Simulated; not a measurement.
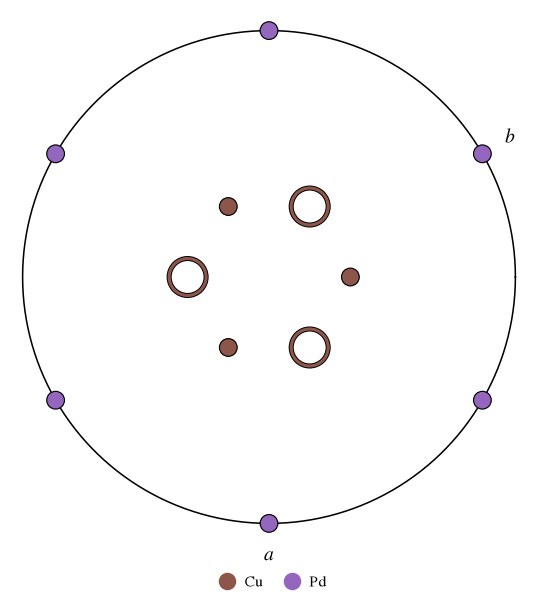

Crystal: CuPd, the input geometry of an electronic-structure calculation (not necessarily at equilibrium). Directions from one palladium atom at (2/3, 1/3, 5/6) to its bonded neighbours, in stereographic projection down c (filled: above the plane of the page or in it, open: below). Geometry calculated from the standardised cell; symmetry tolerance 0.002 Å.

Neighbours are counted up to 2.94 Å for Cu, 3.01 Å for Pd.

```cif
data_structure
_symmetry_space_group_name_H-M 'P 1'
_symmetry_Int_Tables_number 1
_cell_length_a 2.7092
_cell_length_b 2.7092
_cell_length_c 12.6569
_cell_angle_alpha 90.000
_cell_angle_beta 90.000
_cell_angle_gamma 120.000
_cell_volume 80.45
loop_
_atom_site_label
_atom_site_type_symbol
_atom_site_fract_x
_atom_site_fract_y
_atom_site_fract_z
_atom_site_occupancy
Cu1 Cu 0.00000 0.00000 0.00000 1
Pd1 Pd 0.66667 0.33333 0.83333 1
Cu2 Cu 0.66667 0.33333 0.33333 1
Pd2 Pd 0.33333 0.66667 0.16667 1
Cu3 Cu 0.33333 0.66667 0.66667 1
Pd3 Pd 0.00000 0.00000 0.50000 1
```

**How many neighbours are there, and at what angles?**

12: 6 Cu at 2.63 Å, 6 Pd at 2.71 Å. Angles between bonds: 59° (12×), 60° (6×), 62° (6×), 90° (12×), 118° (6×), 120° (6×), 121° (12×), 180° (6×).

**What is the site's symmetry in the crystal?**

Point group -3m (D3d), order 12: one threefold axis, three twofold axes, three mirror planes, an inversion centre. In R-3m (No. 166, hexagonal axes) this is Wyckoff position 3b.

The PBEsol single point behind this (2 atoms in its input) needed 54 s of wall time on one thread (processor not recorded). The program was a development build.
